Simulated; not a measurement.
# Bands of ZrGeTe along high-symmetry lines

A slab with the composition ZrGeTe, 15.1 Å thick, a = 3.866 Å in the plane. The plot shows bands taken from an LDA calculation with spin–orbit coupling by the program (a plane-wave cutoff of 420 eV and 8 × 8 × 1 k-points). Zero is the Fermi level.

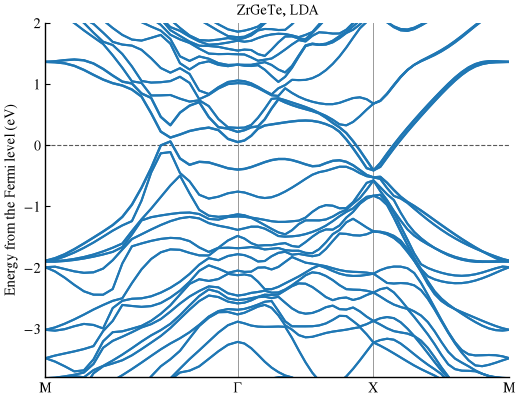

Three bands cross the Fermi level on these lines, each for both spins, so there is no gap. The lowest of them runs from −1.89 eV at M to 0.06 eV between Γ and M (about 35 % of the way from Γ). Another, higher up, runs from −0.41 eV at X to 1.36 eV at M.

Run time: 27 min on 4 threads of Arm Neoverse V1, shared host (SCF and bands, LDA, spin-orbit, ZrGeTe, 12 atoms, k-mesh 8×8×1, cutoff 420 eV).
